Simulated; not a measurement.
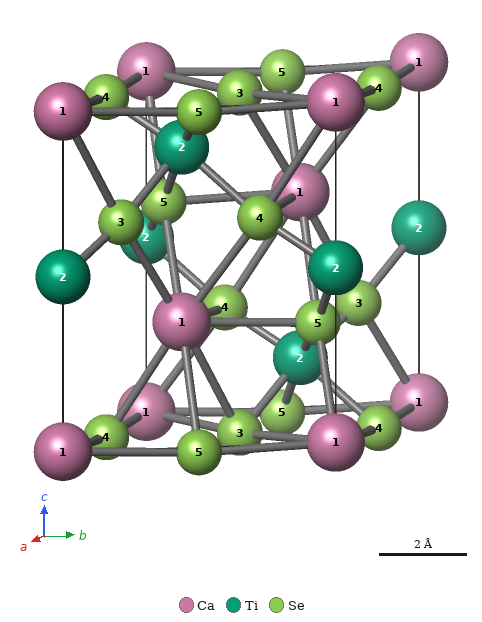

The starting structure (ball-and-stick view of the cell 3 times as large as that of the calculation, set on its symmetry axes, seen slightly off an axis; atoms are numbered from 1 in the order of the input).

# Run report: CaTiSe$_{3}$, geometry relaxation (part 1 of 3)

The run: geometry relaxation of CaTiSe$_{3}$ (R3m, 5 atoms in the cell). Method and program: DFT r2SCAN, scalar-relativistic, plane waves, PAW, no spin polarisation.

The structure was made by swapping elements on the sites of another compound; it need not be a known phase. It belongs to a series of runs on one base structure; here: Ba -> Ca, O -> Se on all its sites, cell and atoms relaxed. Figures and captions count atoms from 1; the log counts them from 0 in places.

**Input file**
```yaml
crystal:
  lattice:
    - [3.2336659334, 1.8669578971, 2.6549828396]
    - [-3.2336659334, 1.8669578971, 2.6549828396]
    - [0.0, -3.7339157943, 2.6549828396]
  atoms:
    - { symbol: Ca, position: [0.0012849275, 0.0012849275, 0.0012849275] }
    - { symbol: Ti, position: [0.5147591807, 0.5147591807, 0.5147591807] }
    - { symbol: Se, position: [0.4882121037, 0.9786326843, 0.4882121037] }
    - { symbol: Se, position: [0.4882121037, 0.4882121037, 0.9786326843] }
    - { symbol: Se, position: [0.9786326843, 0.4882121037, 0.4882121037] }
basis:
  ecutwfc: 500
kpoints:
  mp_grid: { grid: [6, 6, 6] }
hamiltonian:
  xc: r2scan
scf:
  occupations: { method: gaussian, width: 0.1 }
output:
  forces: true
  stress: true
  eigenvalues: true
relax:
  adjacent_minimum: "off"
  f_tol: 0.05
  max_steps: 60
  cell: { stress_tol: 0.5 }
```

Run on 1 thread of Intel Xeon @ 2.90GHz (Ice Lake), 192 GiB of memory available, shared host.

Command:
```bash
dft run input.yaml --threads 1 --pin off --max-ram 2560MiB --backend cpu --events-out ev --progress --plain --runs-dir out
```

**What the program printed**
```
Engine: dft, x86_64-unknown-linux-gnu
Pseudopotentials: kind: paw
Pseudopotential: Ca, paw, valence charge 10, recommended cutoff 500 eV (meta_gga), Ca.paw
Pseudopotential: Ti, paw, valence charge 12, recommended cutoff 500 eV (meta_gga), Ti.paw
Pseudopotential: Se, paw, valence charge 16, recommended cutoff 500 eV (meta_gga), Se.paw
Functional definition: r2SCAN
  parameter k0 = 0.174
  parameter k1 = 0.065
  parameter a1 = 4.9479
  exchange = r2scan_x(k0 = k0, k1 = k1, a1 = a1)
  correlation = r2scan_c
Crystal: 5 atoms, lattice volume = 96.171 Å³
Basis set: ecut = 500 eV, 2481 PW (Γ), exchange–correlation on 144×144×144 points (64 copies of the dense FFT grid, shifted against one another)
Bands: 42, of which v1, the nominal top of the filled ones, is band 35 counted from 1 (34 counted from 0)
Symmetry: 6 space group operations
Space group: R3m (ITA 160), of the structure as read, at distance tolerance 4.6e-5 Å
k-points: 32 of 216 (time reversal used)
Non-local potential: Ca, projectors of the file, l = 0: 3, l = 1: 2, l = 2: 2
Non-local potential: Ti, projectors of the file, l = 0: 3, l = 1: 2, l = 2: 3, l = 3: 1
Non-local potential: Se, projectors of the file, l = 0: 2, l = 1: 2, l = 2: 3, l = 3: 1
PAW form: soft (Blöchl's): semilocal exchange-correlation on the pseudo side does not see the compensation charge
PAW frozen core: Ca, regenerated for the run's functional (the file was generated under x = pbe(κ = 0.804, μ = 0.2195149727645171), c = pbe(β = 0.06672455060314922))
PAW frozen core: Ti, regenerated for the run's functional (the file was generated under x = pbe(κ = 0.804, μ = 0.2195149727645171), c = pbe(β = 0.06672455060314922))
PAW frozen core: Se, regenerated for the run's functional (the file was generated under x = pbe(κ = 0.804, μ = 0.2195149727645171), c = pbe(β = 0.06672455060314922))
PAW one-centre angular grid: Ca, 302 points (default); XC on 160 Gauss nodes
PAW one-centre angular grid: Ti, 590 points (default); XC on 160 Gauss nodes
PAW one-centre angular grid: Se, 590 points (default); XC on 160 Gauss nodes
Initial density: superposition of atomic densities (neutral atoms: chi_scale 0, normalization atom), corrected by the library's trained network
Initial wavefunctions: pseudopotential atomic-orbital guess
Functional: x = r2scan, c = r2scan; τ floored in thin density (d = 2e-4 eV/Å³)
SCF iter   1: F=—  HF=-20764.373946 eV  |F-HF|=—  |Δ(HF+E_count)|=         —  Δρ=1.82e-2  dr2=4.74e-1  dr2_τ=8.03e-2  ethr=1.77e-3  ⟨swp⟩=6.6  Hψ=5200  notcnv=0
preconditioner: auto → Kerker (q_TF=auto, 2.588 Å⁻¹)  [metal: Δε(μ)=0.045 eV  Ē_g=9.064 eV  σ=0.100 eV  W_gap=0.24  n_scr=26 (ndim 8)  ℏωp=18.5 eV  f_vac=0.000  D(μ)=0.57/eV (n_scr^D=0)]
SCF iter   2: F=—  HF=-20764.483049 eV  |F-HF|=—  |Δ(HF+E_count)|=   1.09e-1  Δρ=5.34e-3  dr2=3.25e-2  dr2_τ=9.33e-3  ethr=6.78e-4  ⟨swp⟩=2.8  Hψ=2394  notcnv=0  defer=70
SCF iter   3: F=—  HF=-20764.484135 eV  |F-HF|=—  |Δ(HF+E_count)|=   1.09e-3  Δρ=3.29e-3  dr2=1.60e-2  dr2_τ=3.53e-4  ethr=4.64e-5  ⟨swp⟩=2.3  Hψ=1704  notcnv=0  defer=70
SCF iter   4: F=—  HF=-20764.483135 eV  |F-HF|=—  |Δ(HF+E_count)|=   1.00e-3  Δρ=8.87e-4  dr2=1.50e-3  dr2_τ=5.54e-5  ethr=2.28e-5  ⟨swp⟩=2.0  Hψ=1803  notcnv=0  defer=70
SCF iter   5: F=—  HF=-20764.482777 eV  |F-HF|=—  |Δ(HF+E_count)|=   3.58e-4  Δρ=3.34e-4  dr2=2.49e-4  dr2_τ=7.64e-6  ethr=2.14e-6  ⟨swp⟩=2.0  Hψ=2361  notcnv=0  defer=70
SCF iter   6: F=—  HF=-20764.482756 eV  |F-HF|=—  |Δ(HF+E_count)|=   2.05e-5  Δρ=1.73e-4  dr2=4.35e-5  dr2_τ=1.88e-6  ethr=3.55e-7  ⟨swp⟩=2.2  Hψ=1724  notcnv=0  defer=70
SCF iter   7: F=—  HF=-20764.482763 eV  |F-HF|=—  |Δ(HF+E_count)|=   7.00e-6  Δρ=9.86e-5  dr2=1.59e-5  dr2_τ=4.66e-7  ethr=6.21e-8  ⟨swp⟩=2.0  Hψ=1952  notcnv=0  defer=70
SCF iter   8: F=—  HF=-20764.482763 eV  |F-HF|=—  |Δ(HF+E_count)|=   6.42e-7  Δρ=2.07e-5  dr2=5.94e-7  dr2_τ=1.25e-8  ethr=2.27e-8  ⟨swp⟩=2.0  Hψ=1480  notcnv=0  defer=70
SCF iter   9: F=—  HF=-20764.482763 eV  |F-HF|=—  |Δ(HF+E_count)|=   3.41e-8  Δρ=8.75e-6  dr2=1.14e-7  dr2_τ=3.68e-9  ethr=1.43e-10  ⟨swp⟩=9.0  Hψ=5638  notcnv=0
SCF iter  10: F=-20764.482763 eV  HF=-20764.482763 eV  |F-HF|=5.05e-9  |Δ(HF+E_count)|=   8.81e-9  Δρ=2.33e-6  dr2=7.40e-9  dr2_τ=7.59e-11  ethr=1.43e-10  ⟨swp⟩=3.8  Hψ=3811  notcnv=0
SCF 1 converged in 10 iterations: F = -20764.482763 eV  dr2 = 7.40e-9
  greatest PAW one-centre occupation: 1.003 electrons in one spin orbital (limit 2), on the Ti atom at site 1 (counted from 0), in its partial waves of l = 1
relax step   1: F+E_penalty+E_count = -20764.48276260 eV  Δ(F+E_penalty+E_count) = +0.000e0 eV  max|allowed force component| = 4.328e0 eV/Å  Δτ_max = 0.0000 Å  P = +31.572 GPa  Ω = 96.171 Å³  (10 SCF iters, dr2 threshold 1.00e-7 eV, accepted)
Crystal: 5 atoms, lattice volume = 110.759 Å³
Basis set: ecut = 500 eV, 2813 PW (Γ), exchange–correlation on 144×144×144 points (64 copies of the dense FFT grid, shifted against one another)
Initial density: handed on by an earlier stage of this run
Initial wavefunctions: those handed on with the density
iter 1 solved again at ethr=2.73e-3 eV; its pass at ethr=3.10e-3 eV (dr2=1.91e0 eV) is discarded
SCF iter   1: F=—  HF=-20766.243470 eV  |F-HF|=—  |Δ(HF+E_count)|=         —  Δρ=2.98e-2  dr2=1.92e0  dr2_τ=7.64e-1  ethr=2.73e-3  ⟨swp⟩=1.0  Hψ=6836  notcnv=0
preconditioner: auto → Resta (q_TF=auto, 2.527 Å⁻¹)  ε∞=5.3  [insulator: Δε(μ)=0.504 eV  Ē_g=8.307 eV  σ=0.100 eV  W_gap=1.00  n_scr=26 (ndim 8)  ℏωp=17.3 eV  f_vac=0.030  D(μ)=0.00/eV (n_scr^D=0)  ε∞_Penn≈5.3]
SCF iter   2: F=—  HF=-20766.871802 eV  |F-HF|=—  |Δ(HF+E_count)|=   6.28e-1  Δρ=2.41e-2  dr2=8.69e-1  dr2_τ=8.86e-2  ethr=2.73e-3  ⟨swp⟩=3.1  Hψ=3005  notcnv=0  defer=35
preconditioner: auto → LDOS  [metal: Δε(μ)=0.035 eV  Ē_g=7.904 eV  σ=0.100 eV  W_gap=0.19  n_scr=26 (ndim 8)  ℏωp=17.3 eV  f_vac=0.025  D(μ)=1.65/eV (n_scr^D=6)  β→1.0]
SCF iter   3: F=—  HF=-20766.780757 eV  |F-HF|=—  |Δ(HF+E_count)|=   9.10e-2  Δρ=5.50e-3  dr2=5.48e-2  dr2_τ=1.93e-3  ethr=1.24e-3  ⟨swp⟩=3.0  Hψ=1876  notcnv=0  defer=81
SCF iter   4: F=—  HF=-20766.775790 eV  |F-HF|=—  |Δ(HF+E_count)|=   4.97e-3  Δρ=1.16e-3  dr2=1.47e-3  dr2_τ=1.29e-4  ethr=7.82e-5  ⟨swp⟩=2.2  Hψ=2509  notcnv=0  defer=82
SCF iter   5: F=—  HF=-20766.775599 eV  |F-HF|=—  |Δ(HF+E_count)|=   1.91e-4  Δρ=6.81e-4  dr2=6.88e-4  dr2_τ=2.06e-5  ethr=2.10e-6  ⟨swp⟩=2.0  Hψ=2367  notcnv=0  defer=81
SCF iter   6: F=—  HF=-20766.775592 eV  |F-HF|=—  |Δ(HF+E_count)|=   7.18e-6  Δρ=1.25e-4  dr2=1.62e-5  dr2_τ=6.79e-7  ethr=9.83e-7  ⟨swp⟩=2.0  Hψ=1459  notcnv=0  defer=81
SCF iter   7: F=—  HF=-20766.775599 eV  |F-HF|=—  |Δ(HF+E_count)|=   7.06e-6  Δρ=3.17e-5  dr2=1.14e-6  dr2_τ=8.40e-8  ethr=2.31e-8  ⟨swp⟩=2.0  Hψ=2465  notcnv=0  defer=82
SCF iter   8: F=-20766.775599 eV  HF=-20766.775599 eV  |F-HF|=6.86e-8  |Δ(HF+E_count)|=   4.68e-8  Δρ=9.03e-6  dr2=1.20e-7  dr2_τ=6.42e-9  ethr=7.14e-10  ⟨swp⟩=10.4  Hψ=6977  notcnv=0
SCF 2 converged in 8 iterations: F = -20766.775599 eV  dr2 = 1.20e-7
  greatest PAW one-centre occupation: 1.001 electrons in one spin orbital (limit 2), on the Ti atom at site 1 (counted from 0), in its partial waves of l = 1
relax step   2: F+E_penalty+E_count = -20766.77559853 eV  Δ(F+E_penalty+E_count) = -2.293e0 eV  max|allowed force component| = 2.831e-1 eV/Å  Δτ_max = 0.1055 Å  P = +9.126 GPa  Ω = 110.759 Å³  energy of the carried Pulay correction = -2.223e-3 eV  (8 SCF iters, dr2 threshold 5.00e-7 eV, accepted)
Crystal: 5 atoms, lattice volume = 120.754 Å³
Basis set: ecut = 500 eV, 3047 PW (Γ), exchange–correlation on 144×144×144 points (64 copies of the dense FFT grid, shifted against one another)
iter 1 solved again at ethr=6.37e-4 eV; its pass at ethr=3.10e-3 eV (dr2=4.46e-1 eV) is discarded
SCF iter   1: F=—  HF=-20766.805284 eV  |F-HF|=—  |Δ(HF+E_count)|=         —  Δρ=1.32e-2  dr2=4.44e-1  dr2_τ=3.98e-1  ethr=6.37e-4  ⟨swp⟩=1.2  Hψ=6785  notcnv=0
preconditioner: auto → Resta (q_TF=auto, 2.491 Å⁻¹)  ε∞=5.5  [insulator: Δε(μ)=0.224 eV  Ē_g=7.767 eV  σ=0.100 eV  W_gap=0.88  n_scr=26 (ndim 8)  ℏωp=16.6 eV  f_vac=0.032  D(μ)=0.09/eV (n_scr^D=0)  ε∞_Penn≈5.5]
SCF iter   2: F=—  HF=-20767.130806 eV  |F-HF|=—  |Δ(HF+E_count)|=   3.26e-1  Δρ=1.51e-2  dr2=4.28e-1  dr2_τ=2.87e-2  ethr=6.35e-4  ⟨swp⟩=3.7  Hψ=2841  notcnv=0  defer=9
preconditioner: auto → LDOS  [metal: Δε(μ)=0.074 eV  Ē_g=7.551 eV  σ=0.100 eV  W_gap=0.39  n_scr=26 (ndim 8)  ℏωp=16.6 eV  f_vac=0.030  D(μ)=1.70/eV (n_scr^D=6)  β→1.0]
SCF iter   3: F=—  HF=-20767.083772 eV  |F-HF|=—  |Δ(HF+E_count)|=   4.70e-2  Δρ=3.88e-3  dr2=2.52e-2  dr2_τ=4.54e-4  ethr=6.11e-4  ⟨swp⟩=3.1  Hψ=2189  notcnv=0  defer=42
SCF iter   4: F=—  HF=-20767.081348 eV  |F-HF|=—  |Δ(HF+E_count)|=   2.42e-3  Δρ=8.79e-4  dr2=9.39e-4  dr2_τ=6.35e-5  ethr=3.60e-5  ⟨swp⟩=2.1  Hψ=2185  notcnv=0  defer=43
SCF iter   5: F=—  HF=-20767.081323 eV  |F-HF|=—  |Δ(HF+E_count)|=   2.47e-5  Δρ=3.11e-4  dr2=1.45e-4  dr2_τ=8.45e-6  ethr=1.34e-6  ⟨swp⟩=2.0  Hψ=2415  notcnv=0  defer=43
SCF iter   6: F=—  HF=-20767.081337 eV  |F-HF|=—  |Δ(HF+E_count)|=   1.40e-5  Δρ=9.35e-5  dr2=1.18e-5  dr2_τ=6.57e-7  ethr=2.08e-7  ⟨swp⟩=3.0  Hψ=2540  notcnv=0  defer=49
SCF iter   7: F=-20767.081340 eV  HF=-20767.081340 eV  |F-HF|=1.03e-7  |Δ(HF+E_count)|=   3.46e-6  Δρ=2.09e-5  dr2=3.93e-7  dr2_τ=3.10e-8  ethr=7.14e-10  ⟨swp⟩=8.8  Hψ=7884  notcnv=0
SCF 3 converged in 7 iterations: F = -20767.081340 eV  dr2 = 3.93e-7
  greatest PAW one-centre occupation: 1.000 electrons in one spin orbital (limit 2), on the Ti atom at site 1 (counted from 0), in its partial waves of l = 1
relax step   3: F+E_penalty+E_count = -20767.08134033 eV  Δ(F+E_penalty+E_count) = -3.057e-1 eV  max|allowed force component| = 3.410e-1 eV/Å  Δτ_max = 0.0483 Å  P = +1.997 GPa  Ω = 120.754 Å³  energy of the carried Pulay correction = -3.575e-3 eV  (7 SCF iters, dr2 threshold 5.00e-7 eV, accepted)
Crystal: 5 atoms, lattice volume = 123.689 Å³
Basis set: ecut = 500 eV, 3131 PW (Γ), exchange–correlation on 144×144×144 points (64 copies of the dense FFT grid, shifted against one another)
iter 1 solved again at ethr=7.18e-5 eV; its pass at ethr=3.10e-3 eV (dr2=5.02e-2 eV) is discarded
SCF iter   1: F=—  HF=-20767.066726 eV  |F-HF|=—  |Δ(HF+E_count)|=         —  Δρ=4.78e-3  dr2=5.01e-2  dr2_τ=1.09e-1  ethr=7.18e-5  ⟨swp⟩=1.0  Hψ=7746  notcnv=0
preconditioner: auto → Resta (q_TF=auto, 2.481 Å⁻¹)  ε∞=5.7  [insulator: Δε(μ)=0.104 eV  Ē_g=7.566 eV  σ=0.100 eV  W_gap=0.50  n_scr=26 (ndim 8)  ℏωp=16.4 eV  f_vac=0.033  D(μ)=0.40/eV (n_scr^D=0)  ε∞_Penn≈5.7]
SCF iter   2: F=—  HF=-20767.139750 eV  |F-HF|=—  |Δ(HF+E_count)|=   7.30e-2  Δρ=4.97e-3  dr2=4.45e-2  dr2_τ=3.09e-3  ethr=7.16e-5  ⟨swp⟩=2.3  Hψ=2187  notcnv=0
preconditioner: auto → Kerker (q_TF=auto, 2.481 Å⁻¹)  [metal: Δε(μ)=0.035 eV  Ē_g=7.502 eV  σ=0.100 eV  W_gap=0.19  n_scr=26 (ndim 8)  ℏωp=16.4 eV  f_vac=0.032  D(μ)=1.09/eV (n_scr^D=0)]
SCF iter   3: F=—  HF=-20767.135406 eV  |F-HF|=—  |Δ(HF+E_count)|=   4.34e-3  Δρ=1.55e-3  dr2=3.92e-3  dr2_τ=1.01e-4  ethr=6.36e-5  ⟨swp⟩=2.1  Hψ=1613  notcnv=0
SCF iter   4: F=—  HF=-20767.134678 eV  |F-HF|=—  |Δ(HF+E_count)|=   7.28e-4  Δρ=4.61e-4  dr2=5.03e-4  dr2_τ=3.46e-5  ethr=5.61e-6  ⟨swp⟩=2.0  Hψ=2450  notcnv=0
SCF iter   5: F=—  HF=-20767.134660 eV  |F-HF|=—  |Δ(HF+E_count)|=   1.78e-5  Δρ=3.26e-4  dr2=2.10e-4  dr2_τ=1.24e-5  ethr=7.19e-7  ⟨swp⟩=2.0  Hψ=2430  notcnv=0
SCF iter   6: F=—  HF=-20767.134691 eV  |F-HF|=—  |Δ(HF+E_count)|=   3.06e-5  Δρ=1.13e-4  dr2=3.51e-5  dr2_τ=1.50e-6  ethr=2.99e-7  ⟨swp⟩=2.3  Hψ=2143  notcnv=0
SCF iter   7: F=—  HF=-20767.134691 eV  |F-HF|=—  |Δ(HF+E_count)|=   9.58e-8  Δρ=5.64e-5  dr2=5.20e-6  dr2_τ=3.58e-7  ethr=5.02e-8  ⟨swp⟩=2.0  Hψ=2220  notcnv=0
SCF iter   8: F=—  HF=-20767.134693 eV  |F-HF|=—  |Δ(HF+E_count)|=   2.50e-6  Δρ=1.68e-5  dr2=6.19e-7  dr2_τ=2.26e-8  ethr=7.43e-9  ⟨swp⟩=2.0  Hψ=1844  notcnv=0
SCF iter   9: F=-20767.134693 eV  HF=-20767.134693 eV  |F-HF|=1.91e-8  |Δ(HF+E_count)|=   9.62e-8  Δρ=4.94e-6  dr2=7.65e-8  dr2_τ=1.72e-9  ethr=7.14e-10  ⟨swp⟩=7.0  Hψ=5955  notcnv=0
SCF 4 converged in 9 iterations: F = -20767.134693 eV  dr2 = 7.65e-8
relax step   4: F+E_penalty+E_count = -20767.13469319 eV  Δ(F+E_penalty+E_count) = -5.335e-2 eV  max|allowed force component| = 2.821e-1 eV/Å  Δτ_max = 0.0344 Å  P = +0.211 GPa  Ω = 123.689 Å³  energy of the carried Pulay correction = -3.949e-3 eV  (9 SCF iters, dr2 threshold 5.00e-7 eV, accepted)
```

Run time: the r2SCAN cell relaxation behind this (5 atoms in its input) took 4.5 min (wall time) on one thread of Intel Xeon Platinum 8375C (Ice Lake). The machine was shared, so the time is rough. The program was a development build.
